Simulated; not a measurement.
# NaLiICl: a failed or faulty run and its cure

System: NaLiICl (4 atoms in the cell).
Method of the first run: DFT, PBE, plane waves, PAW, no spin polarisation.

The structure derives from a Materials Project entry. Some settings of this run were made unusual or wrong on purpose. Text and figures count atoms from 1; the logs count them from 0 in places.

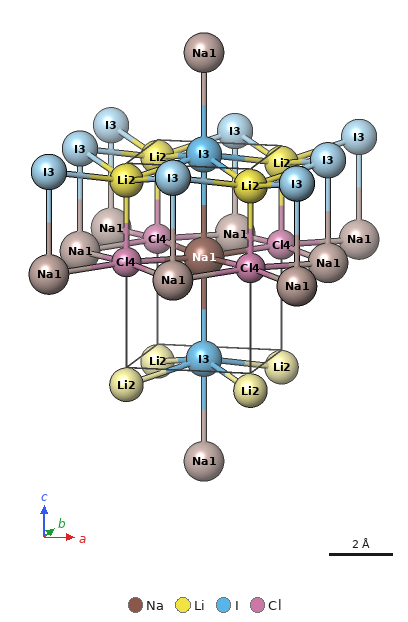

Figure 1. The structure as given in the input (ball-and-stick view of the cell of the calculation, seen slightly off an axis; neighbours outside the cell are drawn fainter; atoms are numbered from 1 in the order of the input). Near neighbours in the crystal (not all of them lie inside the picture): Na has 4 Cl at 2.90 Å and 2 I at 3.32 to 3.34 Å; Li has 1 Cl at 2.66 Å and 4 I at 2.95 Å; I has 4 Li at 2.95 Å and 2 Na at 3.32 to 3.34 Å; Cl has 1 Li at 2.66 Å and 4 Na at 2.90 Å.

### Input file, the first run
```yaml
crystal:
  lattice:
    - [4.0923569972, 0.0, 0.0]
    - [0.0, 4.0923569972, 0.0]
    - [0.0, 0.0, 6.6597421342]
  atoms:
    - { symbol: Na, position: [0.5, 0.5, 0.4984828448] }
    - { symbol: Li, position: [0.0, 0.0, -0.0843501128] }
    - { symbol: I, position: [0.5, 0.5, 0.0003680507] }
    - { symbol: Cl, position: [0.0, 0.0, 0.5161794514] }
basis:
  ecutwfc: 520.0
kpoints:
  mp_grid: { grid: [1, 1, 1] }
hamiltonian:
  xc: pbe
  pseudopotentials: { kind: paw }
scf:
  occupations: { method: gaussian, width: 0.05 }
  max_iter: 50
output:
  forces: true
  eigenvalues: true
  stress: true
```

Command:
```bash
dft run input.yaml --threads 1 --pin off --max-ram 2048MiB --backend cpu --events-out ev --progress --plain --runs-dir out
```

Hardware: 1 thread of Arm Neoverse N1, 98 GiB of memory available, shared host.

### Output, shortened to warnings, some set-up lines, iterations and results (the first run)
```
Basis set: ecut = 520 eV, 2977 PW (Γ), exchange–correlation on 64×64×100 points (8 copies of the dense FFT grid, shifted against one another)
Symmetry: 8 space group operations
k-points: 1
Initial density: superposition of atomic densities (neutral atoms: chi_scale 0, normalization atom), corrected by the library's trained network
[...]
SCF iter   1: F=—  HF=-10285.158761 eV  |F-HF|=—  |Δ(HF+E_count)|=         —  Δρ=1.63e-2  dr2=4.56e-1  ethr=1.77e-3  ⟨swp⟩=8.0  Hψ=105  notcnv=0
SCF iter   2: F=—  HF=-10285.105573 eV  |F-HF|=—  |Δ(HF+E_count)|=   5.32e-2  Δρ=8.22e-3  dr2=1.05e-1  ethr=1.27e-3  ⟨swp⟩=2.0  Hψ=38  notcnv=0
SCF iter   3: F=—  HF=-10285.133748 eV  |F-HF|=—  |Δ(HF+E_count)|=   2.82e-2  Δρ=1.94e-3  dr2=5.18e-3  ethr=2.91e-4  ⟨swp⟩=2.0  Hψ=33  notcnv=0
SCF iter   4: F=—  HF=-10285.137088 eV  |F-HF|=—  |Δ(HF+E_count)|=   3.34e-3  Δρ=4.02e-4  dr2=2.34e-4  ethr=1.44e-5  ⟨swp⟩=2.0  Hψ=33  notcnv=0
SCF iter   5: F=—  HF=-10285.137194 eV  |F-HF|=—  |Δ(HF+E_count)|=   1.07e-4  Δρ=1.19e-4  dr2=2.06e-5  ethr=6.51e-7  ⟨swp⟩=2.0  Hψ=38  notcnv=0
SCF iter   6: F=—  HF=-10285.137185 eV  |F-HF|=—  |Δ(HF+E_count)|=   9.13e-6  Δρ=2.45e-5  dr2=6.57e-7  ethr=5.72e-8  ⟨swp⟩=2.0  Hψ=41  notcnv=0
SCF iter   7: F=-10285.137186 eV  HF=-10285.137186 eV  |F-HF|=1.05e-8  |Δ(HF+E_count)|=   9.78e-7  Δρ=7.82e-6  dr2=6.45e-8  ethr=2.78e-10  ⟨swp⟩=13.0  Hψ=119  notcnv=0
SCF 1 converged in 7 iterations: F = -10285.137186 eV  dr2 = 6.45e-8
SCF converged after 7 iterations
Free energy (F): -10285.137186 eV
Harris-Foulkes:  -10285.137186 eV  (|F-HF|=1.05e-8)
Internal energy: -10285.137186 eV  (E = F + TS)
E sigma→0 (E₀):  -10285.137186 eV
Fermi energy:    4.229314 eV
--- Per-component energies (eV) ---
  E_band       = -727.198539
  E_kinetic    = 502.122960
  E_local      = -3923.209517  (includes V_loc(G=0)·N_el)
  E_nonlocal   = 23.392908
  E_hartree    = 1731.180263
  E_xc         = -286.555349
  E_vxc        = -316.786915  (∫ρ·V_xc dr)
  E_paw        = -5765.161681  (= ΣΔE_a)
  E_vpaw       = -475.086427  (= ΣTr[D̂ρ^β])
  E_aug_tail   = -0.000137  (compensation charges beyond the density's cutoff)
  E_ewald      = -2566.906635
  E_smearing   = -0.000000  (= −TS)
  E_closure    = 0.000000  (closes the sum)
  Σ components = -10285.137186   (vs F -10285.137186, Δ=0.00e0)
--- Forces (eV/Å), atoms counted from 1 ---
  atom   1  Na     0.00000000     0.00000000    -0.05192554
  atom   2  Li    -0.00000000     0.00000000     0.05650567
  atom   3  I      0.00000000     0.00000000    -0.42998795
  atom   4  Cl    -0.00000000     0.00000000     0.42524525
  max |Σ_I F_I| component: 1.63e-4 eV/Å
--- Stress (GPa, compression-positive) ---
       11.503337       0.000000       0.000000
        0.000000      11.503337       0.000000
        0.000000       0.000000       1.538651
  P = ⅓ Tr σ = 8.1818 GPa (81.818 kbar)
```

Q: Diagnose this run and give a change of the input that cures it.

A: A setting was made wrong on purpose: one k-point for a small cell (`kpoints.mp_grid.grid`). One point cannot sample the zone of a small cell. The run converged all the same; its numbers are those of the faulty input and shouldn't be used.

A run of the same system that converges differs from this input as follows (lines with − go, lines with + come):
```diff
-  mp_grid: { grid: [1, 1, 1] }
+  mp_grid: { grid: [6, 6, 4] }
-  max_iter: 50
```

### Output, shortened to warnings, some set-up lines, iterations and results (the second run)
```
Basis set: ecut = 520 eV, 2977 PW (Γ), exchange–correlation on 64×64×100 points (8 copies of the dense FFT grid, shifted against one another)
Symmetry: 8 space group operations
k-points: 30 of 144 (time reversal used)
Initial density: superposition of atomic densities (neutral atoms: chi_scale 0, normalization atom), corrected by the library's trained network
[...]
SCF iter   1: F=—  HF=-10289.477047 eV  |F-HF|=—  |Δ(HF+E_count)|=         —  Δρ=6.22e-4  dr2=6.14e-4  ethr=1.77e-3  ⟨swp⟩=7.3  Hψ=3352  notcnv=0
SCF iter   2: F=—  HF=-10289.475940 eV  |F-HF|=—  |Δ(HF+E_count)|=   1.11e-3  Δρ=5.57e-4  dr2=6.67e-4  ethr=1.71e-6  ⟨swp⟩=2.7  Hψ=1545  notcnv=0
SCF iter   3: F=—  HF=-10289.475821 eV  |F-HF|=—  |Δ(HF+E_count)|=   1.19e-4  Δρ=3.27e-4  dr2=2.31e-4  ethr=1.71e-6  ⟨swp⟩=2.0  Hψ=1083  notcnv=0
SCF iter   4: F=—  HF=-10289.475823 eV  |F-HF|=—  |Δ(HF+E_count)|=   2.17e-6  Δρ=1.01e-4  dr2=1.84e-5  ethr=6.42e-7  ⟨swp⟩=2.8  Hψ=1249  notcnv=0
SCF iter   5: F=—  HF=-10289.475779 eV  |F-HF|=—  |Δ(HF+E_count)|=   4.44e-5  Δρ=4.28e-5  dr2=3.69e-6  ethr=5.12e-8  ⟨swp⟩=2.0  Hψ=1007  notcnv=0
SCF iter   6: F=—  HF=-10289.475778 eV  |F-HF|=—  |Δ(HF+E_count)|=   1.01e-6  Δρ=1.58e-5  dr2=4.66e-7  ethr=1.02e-8  ⟨swp⟩=2.6  Hψ=1027  notcnv=0
SCF iter   7: F=—  HF=-10289.475778 eV  |F-HF|=—  |Δ(HF+E_count)|=   1.40e-7  Δρ=7.01e-6  dr2=1.19e-7  ethr=1.29e-9  ⟨swp⟩=2.7  Hψ=1171  notcnv=0
SCF iter   8: F=-10289.475778 eV  HF=-10289.475778 eV  |F-HF|=1.33e-8  |Δ(HF+E_count)|=   2.95e-8  Δρ=2.54e-6  dr2=1.75e-8  ethr=2.78e-10  ⟨swp⟩=5.4  Hψ=2747  notcnv=0
SCF 1 converged in 8 iterations: F = -10289.475778 eV  dr2 = 1.75e-8
SCF converged after 8 iterations
Free energy (F): -10289.475778 eV
Harris-Foulkes:  -10289.475778 eV  (|F-HF|=1.33e-8)
Internal energy: -10289.475778 eV  (E = F + TS)
E sigma→0 (E₀):  -10289.475778 eV
Fermi energy:    4.139284 eV
--- Per-component energies (eV) ---
  E_band       = -744.389291
  E_kinetic    = 491.956999
  E_local      = -3903.559155  (includes V_loc(G=0)·N_el)
  E_nonlocal   = 20.000421
  E_hartree    = 1714.977942
  E_xc         = -285.253970
  E_vxc        = -314.966640  (∫ρ·V_xc dr)
  E_paw        = -5760.691245  (= ΣΔE_a)
  E_vpaw       = -467.770981  (= ΣTr[D̂ρ^β])
  E_aug_tail   = -0.000136  (compensation charges beyond the density's cutoff)
  E_ewald      = -2566.906635
  E_smearing   = -0.000000  (= −TS)
  E_closure    = -0.000000  (closes the sum)
  Σ components = -10289.475778   (vs F -10289.475778, Δ=0.00e0)
--- Forces (eV/Å), atoms counted from 1 ---
  atom   1  Na     0.00000000     0.00000000    -0.04321548
  atom   2  Li     0.00000000     0.00000000    -0.25584519
  atom   3  I     -0.00000000     0.00000000    -0.05241131
  atom   4  Cl     0.00000000     0.00000000     0.35142837
  max |Σ_I F_I| component: 4.36e-5 eV/Å
--- Stress (GPa, compression-positive) ---
       -0.610770       0.000000       0.000000
        0.000000      -0.610770       0.000000
        0.000000       0.000000      -1.365461
  P = ⅓ Tr σ = -0.8623 GPa (-8.623 kbar)
```

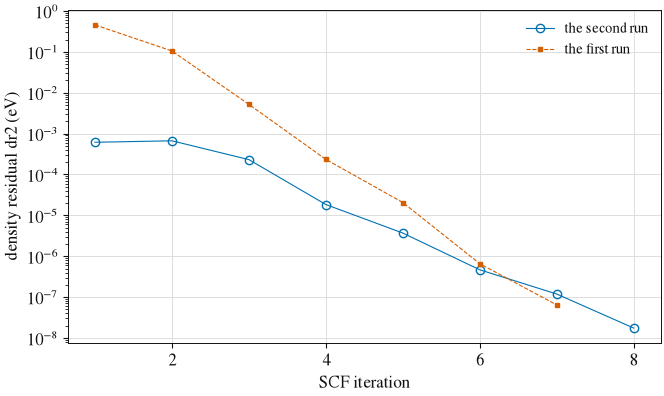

Figure 2. Convergence of the two runs: density residual dr2 against the SCF iteration. The second run takes 8 iterations in all, and the first run takes 7.

### The two runs side by side

```tsv
quantity	the first run	the second run
outcome	converged	converged
free energy per atom (eV)	−2571.2843	−2572.3689
gap on the mesh (eV)	3.88	3.69
pressure (GPa)	8.18	−0.86
largest force (eV/Å)	0.430	0.351
SCF iterations	7	8
irreducible k-points	1	30
plane waves at Γ	2977	2977
wall time (shared host)	1.8 s	18 s
```

The free energy of the second run is 1084.6 meV per atom lower, which comes mainly from the change of mesh; a solver setting shouldn't move a converged energy. The gap on the mesh goes from 3.88 to 3.69 eV. The pressure goes from 8.18 to −0.86 GPa. The largest force goes from 0.430 to 0.351 eV/Å. The SCF takes 8 iterations against 7. The irreducible k-points go from 1 to 30.
